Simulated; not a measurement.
Run report: SiSO, single-point calculation

The run: single-point calculation of SiSO (I2₁2₁2₁, 12 atoms in the cell). Method and program: DFT PBE, scalar-relativistic, plane waves, PAW, no spin polarisation.

The structure derives from a Materials Project entry. It belongs to a series of runs on one base structure; here: band edges sought over the zone.

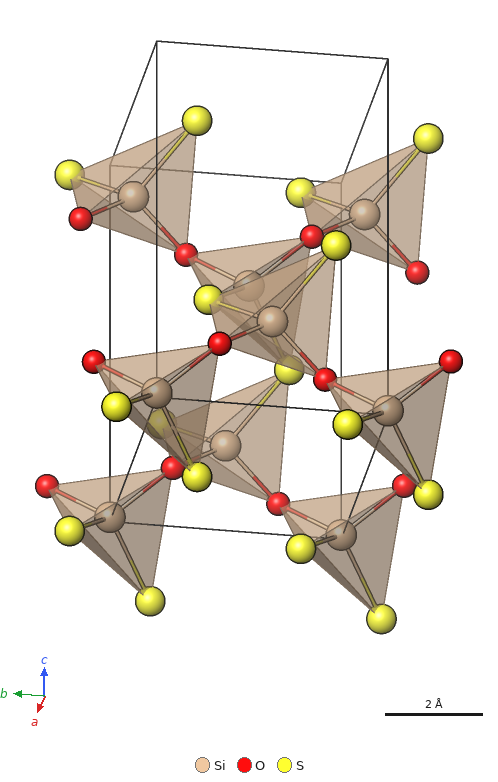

The structure as given in the input (polyhedral view of the cell of the calculation, seen at an oblique angle; polyhedra are completed across the faces of the cell). An atom can appear more than once, as a periodic image.

The input
```yaml
crystal:
  lattice:
    - [5.7676185916, 0.0, 0.0]
    - [0.0, 4.8459044623, 0.0]
    - [0.0, 0.0, 8.2473018744]
  atoms:
    - { symbol: Si, position: [0.0, 0.0, 0.012217424] }
    - { symbol: Si, position: [0.5, 0.5, 0.512217424] }
    - { symbol: Si, position: [0.0, 0.5, 0.237782576] }
    - { symbol: Si, position: [0.5, 0.0, 0.737782576] }
    - { symbol: O, position: [0.1085518852, 0.25, 0.125] }
    - { symbol: O, position: [0.6085518852, 0.75, 0.625] }
    - { symbol: S, position: [0.25, 0.7248564267, 0.375] }
    - { symbol: S, position: [0.75, 0.2248564267, 0.875] }
    - { symbol: S, position: [0.75, 0.2751435733, 0.375] }
    - { symbol: S, position: [0.25, 0.7751435733, 0.875] }
    - { symbol: O, position: [0.8914481148, 0.75, 0.125] }
    - { symbol: O, position: [0.3914481148, 0.25, 0.625] }
basis:
  ecutwfc: 420
kpoints:
  mp_grid: { grid: [4, 4, 4] }
  band_path: { path: [VBM, CBM], npoints: 2 }
hamiltonian:
  xc: pbe
scf:
  occupations: { method: gaussian, width: 0.02 }
output:
  forces: true
  stress: true
  eigenvalues: true
checkpoint:
  read: start.run
  write: ck
  compress: false
  write_wavefunctions: false
  write_every: 100000
```

Command:
```bash
dft run input.yaml --threads 2 --pin off --max-ram 5120MiB --backend cpu --events-out ev --progress --plain --runs-dir out
```

Log
```
Engine: dft, x86_64-unknown-linux-gnu
Pseudopotentials: kind: paw
Pseudopotential: Si, paw, valence charge 4, recommended cutoff 420 eV (normal), Si.paw
Pseudopotential: O, paw, valence charge 6, recommended cutoff 420 eV (normal), O.paw
Pseudopotential: S, paw, valence charge 6, recommended cutoff 420 eV (normal), S.paw
Functional definition: PBE
  parameter kappa = 0.804
  parameter beta = 0.06672455060314922
  exchange = pbe_x(kappa = kappa, mu = beta*pi^2/3)
  correlation = pbe_c(beta = beta)
Crystal: 12 atoms, lattice volume = 230.507 Å³
Basis set: ecut = 420 eV, 4485 PW (Γ), exchange–correlation on 80×72×120 points (8 copies of the dense FFT grid, shifted against one another)
Bands: 44, of which v1, the nominal top of the filled ones, is band 32 counted from 1 (31 counted from 0)
Symmetry: 8 space group operations
Space group: I212121 (ITA 24), of the structure as read, at distance tolerance 6.1e-5 Å
k-points: 27 of 64 (time reversal used)
Non-local potential: Si, projectors of the file, l = 0: 2, l = 1: 2, l = 2: 2
Non-local potential: O, projectors of the file, l = 0: 2, l = 1: 2, l = 2: 1
Non-local potential: S, projectors of the file, l = 0: 2, l = 1: 2, l = 2: 2
PAW form: soft (Blöchl's): semilocal exchange-correlation on the pseudo side does not see the compensation charge
PAW one-centre angular grid: Si, 110 points (default); XC on 64 Gauss nodes
PAW one-centre angular grid: O, 110 points (default); XC on 64 Gauss nodes
PAW one-centre angular grid: S, 110 points (default); XC on 64 Gauss nodes
Initial density: read from a saved state, or passed on in memory by an earlier SCF of this step, an earlier step, the calling program or the single point that the run made first
Initial wavefunctions: pseudopotential atomic-orbital guess
Functional: x = pbe(κ = 0.804, μ = 0.2195149727645171), c = pbe(β = 0.06672455060314922)
iter 1 solved again at ethr=6.22e-7 eV; its pass at ethr=3.10e-3 eV (dr2=3.98e-4 eV) is discarded
SCF iter   1: F=—  HF=-8430.685093 eV  |F-HF|=—  |Δ(HF+E_count)|=         —  Δρ=2.06e-6  dr2=5.13e-9  ethr=6.22e-7  ⟨swp⟩=4.1  Hψ=9564  notcnv=0
eigensolver tolerance schedule: the retry pair's looser diagonalisation over-reported the residual by 77657.99 of it (diagonalisation noise at an unbounded share of the residual, at the tolerance the schedule requests for it); recorded, not acted on — ethr = c·dr2/N_el stays at c = 1.0e-1
preconditioner: auto → Resta (q_TF=auto, 2.204 Å⁻¹)  ε∞=3.4  [insulator: Δε(μ)=3.587 eV  Ē_g=12.659 eV  σ=0.020 eV  W_gap=1.00  n_scr=38 (ndim 8)  ℏωp=19.6 eV  f_vac=0.100  D(μ)=0.00/eV (n_scr^D=0)  ε∞_Penn≈3.4]
SCF iter   2: F=—  HF=-8430.685060 eV  |F-HF|=—  |Δ(HF+E_count)|=   3.25e-5  Δρ=1.15e-6  dr2=1.86e-9  ethr=8.01e-12  ⟨swp⟩=8.4  Hψ=5595  notcnv=0
SCF iter   3: F=-8430.685060 eV  HF=-8430.685060 eV  |F-HF|=3.17e-10  |Δ(HF+E_count)|=  1.07e-10  Δρ=5.60e-7  dr2=4.00e-10  ethr=2.91e-12  ⟨swp⟩=1.4  Hψ=3313  notcnv=0
SCF 1 converged in 3 iterations: F = -8430.685060 eV  dr2 = 4.00e-10
  greatest PAW one-centre occupation: 0.864 electrons in one spin orbital (limit 2), on the O atom at site 11 (counted from 0), in its partial waves of l = 0
NSCF: frozen V_eff on 64 k-points
NSCF: frozen V_eff on 64 k-points
NSCF: frozen V_eff on 64 k-points
NSCF: frozen V_eff on 64 k-points
NSCF: frozen V_eff on 14 k-points
NSCF: frozen V_eff on 14 k-points
NSCF: frozen V_eff on 18 k-points
NSCF: frozen V_eff on 18 k-points
NSCF: frozen V_eff on 18 k-points
NSCF: frozen V_eff on 3 k-points
NSCF: frozen V_eff on 11 k-points
NSCF: frozen V_eff on 3 k-points
SCF converged after 3 iterations
Free energy (F): -8430.685060 eV
Harris-Foulkes:  -8430.685060 eV  (|F-HF|=3.17e-10)
Internal energy: -8430.685060 eV  (E = F + TS)
E sigma→0 (E₀):  -8430.685060 eV
Fermi energy:    4.768668 eV
--- Per-component energies (eV) ---
  E_band       = -254.157872
  E_kinetic    = 1312.707495
  E_local      = -3231.150204  (includes V_loc(G=0)·N_el)
  E_nonlocal   = 401.855378
  E_hartree    = 1177.920100
  E_xc         = -907.215287
  E_vxc        = -917.188539  (∫ρ·V_xc dr)
  E_paw        = -5087.645729  (= ΣΔE_a)
  E_vpaw       = -176.232083  (= ΣTr[D̂ρ^β])
  E_aug_tail   = 0.010111  (compensation charges beyond the density's cutoff)
  E_ewald      = -2097.166925
  E_smearing   = -0.000000  (= −TS)
  E_closure    = -0.000000  (closes the sum)
  Σ components = -8430.685060   (vs F -8430.685060, Δ=0.00e0)
--- Forces (eV/Å), atoms counted from 1 ---
  atom   1  Si     0.00000000     0.00000000     0.00181434
  atom   2  Si    -0.00000000     0.00000000     0.00181434
  atom   3  Si    -0.00000000     0.00000000    -0.00181434
  atom   4  Si    -0.00000000     0.00000000    -0.00181434
  atom   5  O     -0.00236475     0.00000000     0.00000000
  atom   6  O     -0.00236475     0.00000000     0.00000000
  atom   7  S     -0.00000000    -0.00235067     0.00000000
  atom   8  S     -0.00000000    -0.00235067     0.00000000
  atom   9  S      0.00000000     0.00235067    -0.00000000
  atom  10  S      0.00000000     0.00235067    -0.00000000
  atom  11  O      0.00236475    -0.00000000     0.00000000
  atom  12  O      0.00236475    -0.00000000     0.00000000
  max |Σ_I F_I| component: 6.94e-18 eV/Å
--- Stress (GPa, compression-positive) ---
        0.032961       0.000000       0.000000
        0.000000      -0.014664      -0.000000
        0.000000      -0.000000      -0.010027
  P = ⅓ Tr σ = 0.0028 GPa (0.028 kbar)
--- Band table (eV; the first three rows and the last of 27) ---
  k-point 0: bands = ["-17.2231", "-17.1746", "-16.1116", "-16.1037", "-10.2949", "-9.7535", "-9.0359", "-8.8366", "-7.0551", "-5.7431", "-3.9627", "-3.8355", "-3.7291", "-2.9769", "-2.9363", "-1.2335", "-1.2269", "-1.0901", "-1.0475", "-0.4712", "-0.2226", "-0.0016", "0.2047", "0.4049", "0.6900", "0.8591", "1.0787", "1.4256", "1.5662", "1.8869", "2.4626", "2.9751", "6.6181", "6.8277", "7.2027", "7.5491", "8.0318", "8.3848", "8.6490", "8.9750", "9.2953", "9.3401", "9.5241", "9.8777"]
  k-point 1: bands = ["-17.2161", "-17.1818", "-16.1105", "-16.1048", "-10.2289", "-9.8507", "-9.0085", "-8.8677", "-6.8753", "-5.9696", "-3.9463", "-3.8561", "-3.5717", "-3.0304", "-2.8231", "-1.8097", "-1.1658", "-1.0753", "-0.5134", "-0.4697", "-0.2660", "0.0355", "0.1599", "0.3433", "0.8239", "0.8449", "0.9910", "1.4686", "1.5720", "1.6551", "2.5227", "2.8841", "6.8301", "7.0062", "7.5491", "7.5672", "7.9056", "8.1682", "8.2750", "9.1210", "9.1315", "9.3988", "9.7546", "9.9942"]
  k-point 2: bands = ["-17.1991", "-17.1991", "-16.1076", "-16.1076", "-10.0546", "-10.0546", "-8.9399", "-8.9399", "-6.4419", "-6.4419", "-3.9033", "-3.9033", "-3.2740", "-3.2740", "-2.4025", "-2.4025", "-1.0788", "-1.0788", "-0.4030", "-0.4030", "-0.0541", "-0.0541", "0.1877", "0.1877", "0.8662", "0.8662", "1.1936", "1.1936", "1.5421", "1.5421", "2.6884", "2.6884", "7.2689", "7.2689", "7.4940", "7.4940", "7.9621", "7.9621", "8.4529", "8.4529", "9.5035", "9.5035", "9.7165", "9.7165"]
  k-point 26: bands = ["-16.6922", "-16.6922", "-16.6922", "-16.6922", "-9.5380", "-9.5380", "-9.5380", "-9.5380", "-5.3540", "-5.3540", "-5.3540", "-5.3540", "-2.5353", "-2.5353", "-2.5353", "-2.5353", "-0.9739", "-0.9739", "-0.9739", "-0.9739", "-0.0273", "-0.0273", "-0.0273", "-0.0273", "1.0918", "1.0918", "1.0918", "1.0918", "2.3508", "2.3508", "2.3508", "2.3508", "7.0842", "7.0842", "7.0842", "7.0842", "9.0885", "9.0885", "9.0885", "9.0885", "10.3375", "10.3375", "10.3375", "10.3375"]
```

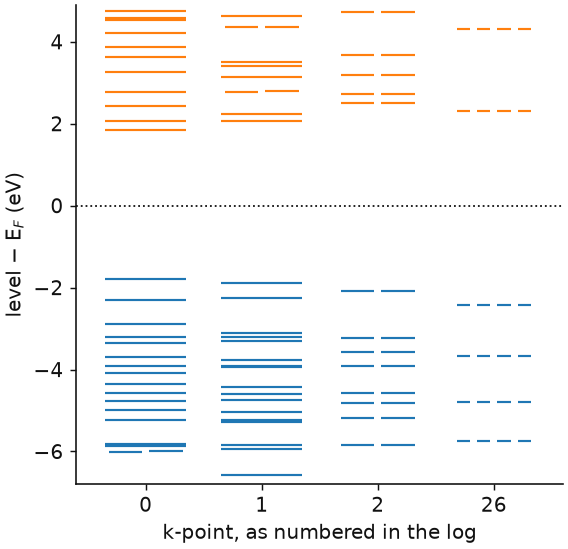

Kohn–Sham levels near the Fermi level (dotted) at the few k-points that the log prints; levels within 0.02 eV of each other stand side by side. Among these points the highest filled and lowest empty levels are 3.64 eV apart; the gap on the full mesh, 3.59 eV, has an edge at a point that isn't printed.

Summary

- outcome: converged
- space group (tolerance 0.01 Å): I2₁2₁2₁ (24)
- electrons treated: 64
- free energy: −8430.6851 eV
- Fermi energy: 4.769 eV
- gap on the k-point mesh: 3.59 eV
- gap on the band path: 3.59 eV
- pressure: 0.00 GPa
- largest force (length of the vector): 0.002 eV/Å
- hardware: 2 threads of Intel Xeon @ 2.60GHz (Ice Lake), 24 GiB of memory available, shared host
- wall time: 63 s (CPU time 2.1 min)
- peak memory: 0.71 GiB
